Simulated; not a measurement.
# Formation energy of V_Li in LiBr

A Li vacancy (V_Li) in LiBr (Fm3̄m), in a supercell of 54 atoms. The energies are PBE results of an electronic-structure code. Zero on the horizontal axis is the valence edge.

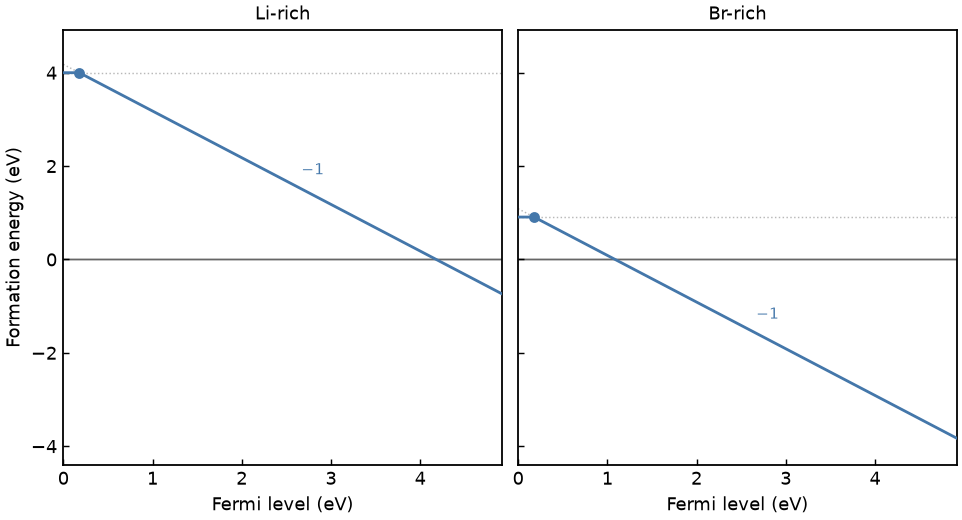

From the valence edge to the conduction edge the lowest charge state goes 0 → −1. The transition level is ε(0/−1) = 0.18 eV, counted from the valence edge. ε(0/−1) lies so close to a band edge that a cell of 54 atoms can't tell it from a shallow level. Going from Li-rich to Br-rich conditions lowers all formation energies by 3.09 eV and leaves the transition levels where they are. Dotted lines continue the other charge states. Under Li-rich and Br-rich conditions the energy falls below zero for some positions of the Fermi level, where the crystal would take up the defect by itself. Each limit is set by that element alone; where another compound of these elements is stable, the true range is narrower. Charge states from 0 to −1 were run. Charged states carry corrections for the periodic images and the potential's zero, of up to 0.24 eV. PBE gives a gap of 4.91 eV, probably less than the measured one, and it can misplace deep levels by an eV or more.

Unless a measurement is named, the values are calculated.

Wall times in the study that this comes from, which may hold more runs than are used here, all on 4 threads of Arm Neoverse V2, shared host:

| run | level | formula | atoms | charge | k-mesh | cutoff | runs | wall time |
| --- | --- | --- | --- | --- | --- | --- | --- | --- |
| relaxation of atoms | PBE | Li26Br27 | 53 | -1 | 1×1×1 | 420 eV | 1 | 15 s |
| relaxation of atoms | PBE, spin-polarised | Li26Br27 | 53 | 0 | 1×1×1 | 420 eV | 1 | 42 s |
| SCF | PBE | LiBr | 2 in the unit cell | 0 | 1×1×1 | 420 eV | 1 | 7.7 s |
| SCF and bands | PBE | LiBr | 2 | 0 | 9×9×9 | 420 eV | 2 | 0.65 to 0.7 s each |
| SCF, from a saved state | PBE | Li26Br27 | 53 | -1 | 2×2×2 | 420 eV | 1 | 67 s |
| SCF, from a saved state | PBE, spin-polarised | Li26Br27 | 53 | 0 | 2×2×2 | 420 eV | 1 | 2.2 min |
| SCF and fields at the nuclei, from a saved state | PBE, spin-polarised | Li26Br27 | 53 | 0 | 2×2×2 | 420 eV | 1 | 2.7 min |
| SCF | PBE | LiBr | 54 | 0 | 2×2×2 | 420 eV | 1 | 14 s |
| place-levels (post-processing) | PBE | Li26Br27 | 53 | 0 | – | – | 1 | 0.21 s |

Each time is that of one step. Some steps read the files of earlier runs, which need not all be listed here.
